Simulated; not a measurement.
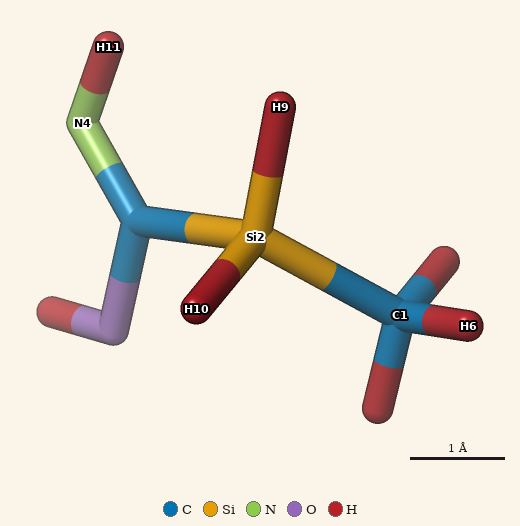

The structure as given in the input (stick view, seen at a tilt; atoms are numbered from 1 in the order of the input). Bond lengths as drawn: C–H 1.09 Å, C–N 1.27 Å, C–O 1.35 Å, C–Si 1.86 to 1.90 Å, H–N 1.02 Å, H–O 0.97 Å and H–Si 1.49 Å.

## Molecular dynamics, with input and output: C2H7NOSi (part 1 of 4)

C2H7NOSi, SMILES C[SiH2]C(=N)O, computed with RKS PBE-d4/def2-SVP.

The geometry comes from this level: PBE0-D4/def2-TZVP. Figures and captions count atoms from 1; the log counts them from 0 in places.

The input
```yaml
crystal:
  periodic: [false, false, false]
  atoms:
    - {symbol: C, position_ang: [-1.455199, -0.000096, 1.129482]}
    - {symbol: Si, position_ang: [0.322787, -0.399707, 0.737265]}
    - {symbol: C, position_ang: [0.789066, 0.231007, -0.996701]}
    - {symbol: N, position_ang: [1.311010, -0.418227, -1.949697]}
    - {symbol: O, position_ang: [0.502672, 1.537743, -1.172623]}
    - {symbol: H, position_ang: [-1.720902, -0.349001, 2.129862]}
    - {symbol: H, position_ang: [-2.127721, -0.472921, 0.410788]}
    - {symbol: H, position_ang: [-1.613926, 1.079508, 1.087545]}
    - {symbol: H, position_ang: [0.573157, -1.865565, 0.706528]}
    - {symbol: H, position_ang: [1.242921, 0.227913, 1.721953]}
    - {symbol: H, position_ang: [1.474143, -1.387479, -1.694948]}
    - {symbol: H, position_ang: [0.778894, 1.761626, -2.075554]}
basis:
  gaussian: {orbitals: def2-SVP}
hamiltonian: {xc: {name: PBE}, dispersion: d4}
md: {timestep: 1 fs, n_steps: 50, ensemble: nve, temperature: 300, initial_velocities: maxwell_boltzmann, seed: 473}
```

Machine: 4 threads of Arm Neoverse V2, 23 GiB of memory available, shared host.

Command:
```bash
dft run in.yaml --threads 4 --pin off --events-out ev --progress --plain --max-ram 10444MiB
```

Log
```
Functional definition: PBE
  name "PBE"
  cite "Perdew, Burke & Ernzerhof, Phys. Rev. Lett. 77, 3865 (1996) doi:10.1103/PhysRevLett.77.3865"
  parent pbe
  parameter kappa = 0.804
  parameter beta = 0.06672455060314922
  exchange = pbe_x(kappa = kappa, mu = beta*pi^2/3)
  correlation = pbe_c(beta = beta)
1233 factors; their error is unknown
mean field evaluation 1: about -13572.2813 eV, gradient 7.6e1 eV
mean field evaluation 2: about -13546.5413 eV, gradient 1.2e2 eV
mean field evaluation 4: about -13584.7654 eV, gradient 1.2e1 eV
mean field evaluation 8: about -13585.0383 eV, gradient 2.6e-1 eV
mean field evaluation 16: about -13584.9646 eV, gradient 2.5e-3 eV
mean field -13584.96462950 eV, -499.2382419145 hartree, gradient 4.3e-5 eV, S^2 0.000000; 0 other end points of the search recorded, 0 dependent functions left out
the calculation of the forces begins
reference -13584.96466755 eV, -499.2382433125 hartree; 24, 24 occupied and 85, 85 virtual orbitals, 1233 factors
md step     0: t =     0.00 fs  T =   300.0 K  F+E_penalty+E_count = -13585.20037977 eV  E_kin = 0.387780 eV  conserved = -13584.81259977 eV  (29 SCF iters)
these checks for a lower state are left out or cut short: starts, cluster_reference, orbital_swaps, neighbouring_geometries, increment
1233 factors; their error is unknown
mean field -13584.90392345 eV, -499.2360110081 hartree, gradient 1.9e-5 eV, S^2 0.000000; 0 other end points of the search recorded, 0 dependent functions left out
the calculation of the forces begins
reference -13584.90396128 eV, -499.2360123984 hartree; 24, 24 occupied and 85, 85 virtual orbitals, 1233 factors
md step     1: t =     1.00 fs  T =   257.0 K  F+E_penalty+E_count = -13585.14015260 eV  E_kin = 0.332214 eV  conserved = -13584.80793857 eV  (31 SCF iters, 3 dispersion substeps)
[... from here on the SCF iterations and repeated set-up lines of each step are left out, up to the last step ...]
md step     2: t =     2.00 fs  T =   215.9 K  F+E_penalty+E_count = -13585.08406048 eV  E_kin = 0.279020 eV  conserved = -13584.80504054 eV  (31 SCF iters, 3 dispersion substeps)
md step     3: t =     3.00 fs  T =   204.9 K  F+E_penalty+E_count = -13585.07314869 eV  E_kin = 0.264887 eV  conserved = -13584.80826158 eV  (32 SCF iters, 3 dispersion substeps)
md step     4: t =     4.00 fs  T =   197.7 K  F+E_penalty+E_count = -13585.06552648 eV  E_kin = 0.255521 eV  conserved = -13584.81000566 eV  (32 SCF iters, 3 dispersion substeps)
md step     5: t =     5.00 fs  T =   173.7 K  F+E_penalty+E_count = -13585.03273839 eV  E_kin = 0.224494 eV  conserved = -13584.80824477 eV  (32 SCF iters, 3 dispersion substeps)
md step     6: t =     6.00 fs  T =   147.0 K  F+E_penalty+E_count = -13584.99655173 eV  E_kin = 0.190049 eV  conserved = -13584.80650231 eV  (32 SCF iters, 3 dispersion substeps)
md step     7: t =     7.00 fs  T =   135.6 K  F+E_penalty+E_count = -13584.98189183 eV  E_kin = 0.175260 eV  conserved = -13584.80663175 eV  (32 SCF iters, 3 dispersion substeps)
md step     8: t =     8.00 fs  T =   137.6 K  F+E_penalty+E_count = -13584.98614073 eV  E_kin = 0.177856 eV  conserved = -13584.80828450 eV  (32 SCF iters, 3 dispersion substeps)
md step     9: t =     9.00 fs  T =   135.3 K  F+E_penalty+E_count = -13584.98443004 eV  E_kin = 0.174919 eV  conserved = -13584.80951090 eV  (32 SCF iters, 3 dispersion substeps)
md step    10: t =    10.00 fs  T =   119.3 K  F+E_penalty+E_count = -13584.96180329 eV  E_kin = 0.154245 eV  conserved = -13584.80755832 eV  (32 SCF iters, 3 dispersion substeps)
md step    11: t =    11.00 fs  T =   113.3 K  F+E_penalty+E_count = -13584.95052070 eV  E_kin = 0.146432 eV  conserved = -13584.80408917 eV  (32 SCF iters, 3 dispersion substeps)
md step    12: t =    12.00 fs  T =   148.2 K  F+E_penalty+E_count = -13584.99773741 eV  E_kin = 0.191582 eV  conserved = -13584.80615591 eV  (32 SCF iters, 3 dispersion substeps)
md step    13: t =    13.00 fs  T =   203.4 K  F+E_penalty+E_count = -13585.07393702 eV  E_kin = 0.262937 eV  conserved = -13584.81100001 eV  (32 SCF iters, 3 dispersion substeps)
md step    14: t =    14.00 fs  T =   230.0 K  F+E_penalty+E_count = -13585.10895272 eV  E_kin = 0.297236 eV  conserved = -13584.81171720 eV  (32 SCF iters, 3 dispersion substeps)
md step    15: t =    15.00 fs  T =   215.4 K  F+E_penalty+E_count = -13585.08781733 eV  E_kin = 0.278419 eV  conserved = -13584.80939799 eV  (31 SCF iters, 3 dispersion substeps)
md step    16: t =    16.00 fs  T =   183.2 K  F+E_penalty+E_count = -13585.04400681 eV  E_kin = 0.236791 eV  conserved = -13584.80721570 eV  (32 SCF iters, 3 dispersion substeps)
md step    17: t =    17.00 fs  T =   159.1 K  F+E_penalty+E_count = -13585.01207090 eV  E_kin = 0.205601 eV  conserved = -13584.80646990 eV  (32 SCF iters, 3 dispersion substeps)
md step    18: t =    18.00 fs  T =   152.3 K  F+E_penalty+E_count = -13585.00421945 eV  E_kin = 0.196915 eV  conserved = -13584.80730462 eV  (31 SCF iters, 3 dispersion substeps)
md step    19: t =    19.00 fs  T =   154.5 K  F+E_penalty+E_count = -13585.00844045 eV  E_kin = 0.199683 eV  conserved = -13584.80875793 eV  (32 SCF iters, 3 dispersion substeps)
md step    20: t =    20.00 fs  T =   153.8 K  F+E_penalty+E_count = -13585.00692421 eV  E_kin = 0.198783 eV  conserved = -13584.80814115 eV  (32 SCF iters, 3 dispersion substeps)
md step    21: t =    21.00 fs  T =   158.0 K  F+E_penalty+E_count = -13585.01092385 eV  E_kin = 0.204286 eV  conserved = -13584.80663770 eV  (32 SCF iters, 3 dispersion substeps)
md step    22: t =    22.00 fs  T =   178.0 K  F+E_penalty+E_count = -13585.03868223 eV  E_kin = 0.230036 eV  conserved = -13584.80864616 eV  (31 SCF iters, 3 dispersion substeps)
md step    23: t =    23.00 fs  T =   195.2 K  F+E_penalty+E_count = -13585.06250902 eV  E_kin = 0.252262 eV  conserved = -13584.81024653 eV  (31 SCF iters, 3 dispersion substeps)
md step    24: t =    24.00 fs  T =   191.7 K  F+E_penalty+E_count = -13585.05677692 eV  E_kin = 0.247740 eV  conserved = -13584.80903644 eV  (32 SCF iters, 3 dispersion substeps)
md step    25: t =    25.00 fs  T =   176.4 K  F+E_penalty+E_count = -13585.03536678 eV  E_kin = 0.228012 eV  conserved = -13584.80735520 eV  (30 SCF iters, 3 dispersion substeps)
md step    26: t =    26.00 fs  T =   167.6 K  F+E_penalty+E_count = -13585.02316950 eV  E_kin = 0.216688 eV  conserved = -13584.80648104 eV  (31 SCF iters, 3 dispersion substeps)
md step    27: t =    27.00 fs  T =   175.2 K  F+E_penalty+E_count = -13585.03342450 eV  E_kin = 0.226492 eV  conserved = -13584.80693241 eV  (31 SCF iters, 3 dispersion substeps)
md step    28: t =    28.00 fs  T =   193.0 K  F+E_penalty+E_count = -13585.05835258 eV  E_kin = 0.249493 eV  conserved = -13584.80885919 eV  (31 SCF iters, 3 dispersion substeps)
md step    29: t =    29.00 fs  T =   201.5 K  F+E_penalty+E_count = -13585.07047674 eV  E_kin = 0.260410 eV  conserved = -13584.81006642 eV  (30 SCF iters, 3 dispersion substeps)
md step    30: t =    30.00 fs  T =   192.4 K  F+E_penalty+E_count = -13585.05673640 eV  E_kin = 0.248637 eV  conserved = -13584.80809956 eV  (31 SCF iters, 3 dispersion substeps)
md step    31: t =    31.00 fs  T =   183.0 K  F+E_penalty+E_count = -13585.04435677 eV  E_kin = 0.236488 eV  conserved = -13584.80786868 eV  (31 SCF iters, 3 dispersion substeps)
md step    32: t =    32.00 fs  T =   175.3 K  F+E_penalty+E_count = -13585.03677867 eV  E_kin = 0.226529 eV  conserved = -13584.81024982 eV  (31 SCF iters, 3 dispersion substeps)
md step    33: t =    33.00 fs  T =   152.6 K  F+E_penalty+E_count = -13585.00563497 eV  E_kin = 0.197237 eV  conserved = -13584.80839802 eV  (32 SCF iters, 3 dispersion substeps)
md step    34: t =    34.00 fs  T =   131.6 K  F+E_penalty+E_count = -13584.97503269 eV  E_kin = 0.170052 eV  conserved = -13584.80498052 eV  (31 SCF iters, 3 dispersion substeps)
md step    35: t =    35.00 fs  T =   144.0 K  F+E_penalty+E_count = -13584.99153995 eV  E_kin = 0.186092 eV  conserved = -13584.80544758 eV  (32 SCF iters, 3 dispersion substeps)
md step    36: t =    36.00 fs  T =   186.2 K  F+E_penalty+E_count = -13585.04924518 eV  E_kin = 0.240681 eV  conserved = -13584.80856425 eV  (31 SCF iters, 3 dispersion substeps)
md step    37: t =    37.00 fs  T =   224.7 K  F+E_penalty+E_count = -13585.10147646 eV  E_kin = 0.290496 eV  conserved = -13584.81098058 eV  (32 SCF iters, 3 dispersion substeps)
md step    38: t =    38.00 fs  T =   230.3 K  F+E_penalty+E_count = -13585.10921555 eV  E_kin = 0.297700 eV  conserved = -13584.81151531 eV  (31 SCF iters, 3 dispersion substeps)
md step    39: t =    39.00 fs  T =   199.1 K  F+E_penalty+E_count = -13585.06609056 eV  E_kin = 0.257358 eV  conserved = -13584.80873223 eV  (32 SCF iters, 3 dispersion substeps)
md step    40: t =    40.00 fs  T =   163.9 K  F+E_penalty+E_count = -13585.01648406 eV  E_kin = 0.211794 eV  conserved = -13584.80469052 eV  (32 SCF iters, 3 dispersion substeps)
md step    41: t =    41.00 fs  T =   162.2 K  F+E_penalty+E_count = -13585.01600558 eV  E_kin = 0.209658 eV  conserved = -13584.80634722 eV  (32 SCF iters, 3 dispersion substeps)
md step    42: t =    42.00 fs  T =   179.9 K  F+E_penalty+E_count = -13585.04258722 eV  E_kin = 0.232495 eV  conserved = -13584.81009192 eV  (32 SCF iters, 3 dispersion substeps)
md step    43: t =    43.00 fs  T =   180.0 K  F+E_penalty+E_count = -13585.04232399 eV  E_kin = 0.232658 eV  conserved = -13584.80966579 eV  (32 SCF iters, 3 dispersion substeps)
md step    44: t =    44.00 fs  T =   162.5 K  F+E_penalty+E_count = -13585.01708655 eV  E_kin = 0.210016 eV  conserved = -13584.80707056 eV  (32 SCF iters, 3 dispersion substeps)
md step    45: t =    45.00 fs  T =   152.7 K  F+E_penalty+E_count = -13585.00353446 eV  E_kin = 0.197433 eV  conserved = -13584.80610193 eV  (32 SCF iters, 3 dispersion substeps)
md step    46: t =    46.00 fs  T =   161.5 K  F+E_penalty+E_count = -13585.01668996 eV  E_kin = 0.208814 eV  conserved = -13584.80787614 eV  (32 SCF iters, 3 dispersion substeps)
md step    47: t =    47.00 fs  T =   170.7 K  F+E_penalty+E_count = -13585.03122727 eV  E_kin = 0.220621 eV  conserved = -13584.81060670 eV  (32 SCF iters, 3 dispersion substeps)
md step    48: t =    48.00 fs  T =   153.1 K  F+E_penalty+E_count = -13585.00874595 eV  E_kin = 0.197940 eV  conserved = -13584.81080618 eV  (32 SCF iters, 3 dispersion substeps)
md step    49: t =    49.00 fs  T =   113.0 K  F+E_penalty+E_count = -13584.95210656 eV  E_kin = 0.146058 eV  conserved = -13584.80604835 eV  (32 SCF iters, 3 dispersion substeps)
these checks for a lower state are left out or cut short: starts, cluster_reference, orbital_swaps, neighbouring_geometries, increment
1233 factors; their error is unknown
mean field -13584.69694593 eV, -499.2284047246 hartree, gradient 2.1e-5 eV, S^2 0.000000; 0 other end points of the search recorded, 0 dependent functions left out
the calculation of the forces begins
reference -13584.69698419 eV, -499.2284061305 hartree; 24, 24 occupied and 85, 85 virtual orbitals, 1233 factors
1233 factors; their error is unknown
mean field evaluation 416: about -13584.6969 eV, gradient 2.3e-5 eV
mean field -13584.69694593 eV, -499.2284047246 hartree, gradient 2.3e-5 eV, S^2 0.000000; 1 other end points of the search recorded, 0 dependent functions left out
the calculation of the forces begins
reference -13584.69698419 eV, -499.2284061305 hartree; 24, 24 occupied and 85, 85 virtual orbitals, 1233 factors
md step    50: t =    50.00 fs  T =   100.1 K  F+E_penalty+E_count = -13584.93211773 eV  E_kin = 0.129349 eV  conserved = -13584.80276919 eV  (31 SCF iters, 3 dispersion substeps)
```

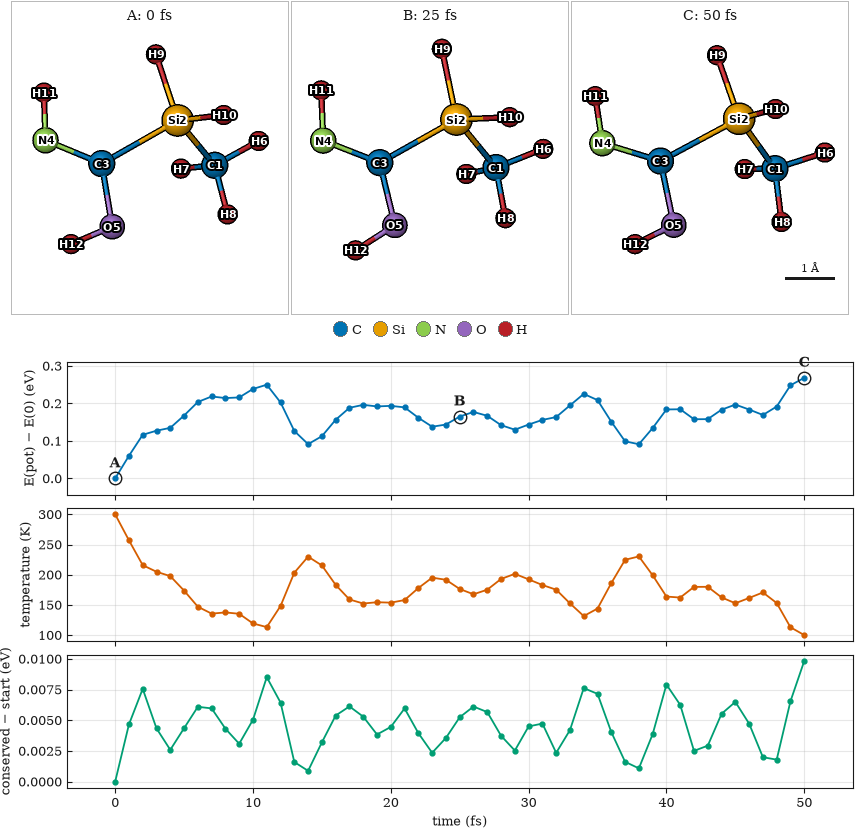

Frames of the molecular dynamics (ball-and-stick, seen at a tilt) above the curves, on which the letters mark them. The trajectory kept here has 51 frames over 50 fs. The temperature starts at 300 K, ranges from 100 to 300 K and averages 170 K over the second half. The potential energy ends 0.268 eV above its first value. The conserved quantity stays within 0.0098 eV. After an unweighted best fit of the last frame on the first, the root-mean-square displacement is 0.17 Å, and H11 has moved furthest (0.34 Å).

```
Total energy: -13584.93215599 eV, -499.2370485349 hartree
Atom 0 at    -1.407697     0.110302     1.116257 Å, force    -2.185497     0.800822     1.270664 eV/Å
Atom 1 at     0.309136    -0.430191     0.775934 Å, force    -0.144320    -0.519641    -1.831776 eV/Å
Atom 2 at     0.788470     0.163325    -1.009102 Å, force     0.336251     0.280729    -0.811163 eV/Å
Atom 3 at     1.399190    -0.340720    -2.026642 Å, force    -0.704329     1.915352     0.274467 eV/Å
Atom 4 at     0.408544     1.465205    -1.137247 Å, force    -0.143142     0.485671     0.062036 eV/Å
Atom 5 at    -1.794890    -0.072815     2.181141 Å, force     0.633858     0.047948    -0.852914 eV/Å
Atom 6 at    -2.148775    -0.424202     0.483460 Å, force     0.245683    -0.202156    -0.134475 eV/Å
Atom 7 at    -1.656486     1.194172     0.922611 Å, force     0.604692    -0.457623     0.035394 eV/Å
Atom 8 at     0.419814    -1.904440     0.715023 Å, force    -0.003145    -0.490720     0.149789 eV/Å
Atom 9 at     1.351106     0.082575     1.598568 Å, force     1.005429     0.637318     1.145380 eV/Å
Atom 10 at     1.738598    -1.251658    -1.878523 Å, force     0.541487    -2.156353     0.408533 eV/Å
Atom 11 at     0.787306     1.785097    -2.000454 Å, force    -0.186967    -0.341346     0.284064 eV/Å
Dipole moment:    -0.162791    -0.050330     0.251043 e Å
```

Trajectory as extended XYZ (Å, eV, eV/Å), 51 frames, from step=0 to step=50
```
12
Properties=species:S:1:pos:R:3:forces:R:3 step=0 time_fs=0.0 energy=-13585.20038 temperature=300.0
C    -1.4552   -0.0001    1.1295    0.1876  -0.0615  -0.0022
Si    0.3228   -0.3997    0.7373    0.0371   0.0779  -0.0557
C     0.7891    0.2310   -0.9967   -0.2746   0.2644   0.5230
N     1.3110   -0.4182   -1.9497    0.4168  -0.1019  -1.0578
O     0.5027    1.5377   -1.1726   -0.3995   0.4121   0.7776
H    -1.7209   -0.3490    2.1299   -0.1572  -0.1702   0.5050
H    -2.1277   -0.4729    0.4108   -0.3367  -0.2374  -0.3629
H    -1.6139    1.0795    1.0875   -0.0701   0.5439  -0.0356
H     0.5732   -1.8656    0.7065    0.0526  -0.3333   0.0178
H     1.2429    0.2279    1.7220    0.2001   0.1245   0.2480
H     1.4741   -1.3875   -1.6949    0.1171  -0.6051   0.1218
H     0.7789    1.7616   -2.0756    0.2268   0.0866  -0.6790
12
Properties=species:S:1:pos:R:3:forces:R:3 step=1 time_fs=1.0 energy=-13585.14015 temperature=257.0
C    -1.4577    0.0028    1.1323    0.2452  -0.1201  -0.6566
Si    0.3209   -0.4002    0.7375   -0.2425  -0.0190  -0.5515
C     0.7915    0.2319   -0.9996   -0.3039   0.0523   0.6997
N     1.3137   -0.4229   -1.9497    0.1502   1.3021  -1.3350
O     0.5004    1.5388   -1.1667   -0.3338   0.2945   0.5659
H    -1.6986   -0.3495    2.1275   -0.3390  -0.2107   0.7807
H    -2.1238   -0.4778    0.3948   -0.1470  -0.0301  -0.0264
H    -1.5840    1.0882    1.0735   -0.1585   0.4361   0.0229
H     0.5882   -1.8547    0.6974    0.0521  -0.4921   0.0449
H     1.2300    0.2283    1.6843    0.5640   0.3754   0.6858
H     1.4866   -1.3666   -1.7089    0.2979  -1.7865   0.4502
H     0.7592    1.7421   -2.0802    0.2151   0.1982  -0.6807
12
Properties=species:S:1:pos:R:3:forces:R:3 step=2 time_fs=2.0 energy=-13585.08406 temperature=215.9
C    -1.4599    0.0057    1.1345    0.2023  -0.1042  -1.0346
Si    0.3189   -0.4007    0.7375   -0.4331  -0.1560  -0.9397
C     0.7938    0.2328   -1.0019   -0.3078  -0.1756   0.8342
N     1.3165   -0.4266   -1.9506    0.0067   1.8825  -1.3812
O     0.4979    1.5400   -1.1605   -0.1814   0.2465   0.0040
H    -1.6795   -0.3520    2.1326   -0.4351  -0.1508   0.7620
H    -2.1213   -0.4829    0.3786    0.0404   0.1773   0.3160
H    -1.5555    1.1012    1.0598   -0.2286   0.1542   0.0940
H     0.6038   -1.8485    0.6887    0.0397  -0.5602   0.0728
H     1.2224    0.2323    1.6531    0.8463   0.5754   1.0225
H     1.5019   -1.3628   -1.7185    0.3386  -2.1147   0.5686
H     0.7416    1.7246   -2.0914    0.1120   0.2255  -0.3187
12
Properties=species:S:1:pos:R:3:forces:R:3 step=3 time_fs=3.0 energy=-13585.07315 temperature=204.9
C    -1.4620    0.0084    1.1359    0.1543  -0.0687  -1.0329
Si    0.3168   -0.4012    0.7372   -0.4283  -0.2674  -1.1166
C     0.7958    0.2336   -1.0036   -0.2961  -0.3952   0.9362
N     1.3193   -0.4291   -1.9525    0.0955   1.3172  -1.1590
O     0.4953    1.5413   -1.1543   -0.0153   0.2106  -0.6897
H    -1.6646   -0.3559    2.1451   -0.4522   0.0093   0.4448
H    -2.1185   -0.4864    0.3653    0.1534   0.3258   0.5695
H    -1.5293    1.1156    1.0469   -0.2938  -0.1884   0.1705
H     0.6197   -1.8476    0.6807    0.0103  -0.5231   0.1027
H     1.2229    0.2418    1.6318    0.9400   0.6454   1.1555
H     1.5205   -1.3792   -1.7227    0.1423  -1.2896   0.4208
H     0.7250    1.7091   -2.1057   -0.0101   0.2240   0.1983
12
Properties=species:S:1:pos:R:3:forces:R:3 step=4 time_fs=4.0 energy=-13585.06553 temperature=197.7
C    -1.4640    0.0111    1.1365    0.1727  -0.0460  -0.7329
Si    0.3146   -0.4018    0.7365   -0.1849  -0.3049  -1.0468
C     0.7975    0.2340   -1.0045   -0.2660  -0.5930   0.9854
N     1.3222   -0.4306   -1.9551    0.3032   0.2546  -0.8108
O     0.4927    1.5428   -1.1485    0.1061   0.1406  -1.2696
H    -1.6541   -0.3597    2.1617   -0.4246   0.2151  -0.0280
H    -2.1141   -0.4867    0.3576    0.1608   0.3853   0.6828
H    -1.5058    1.1281    1.0356   -0.3581  -0.4748   0.2392
H     0.6357   -1.8518    0.6737   -0.0364  -0.3931   0.1343
H     1.2325    0.2574    1.6215    0.7989   0.5474   1.0507
H     1.5404   -1.4080   -1.7228   -0.1800   0.0296   0.1664
H     0.7084    1.6959   -2.1181   -0.0916   0.2392   0.6293
```

Cost: the run behind this (12 atoms in its input) took 49 s on 4 threads of Arm Neoverse V2. The machine was shared, so the time is rough. The program was a development build.
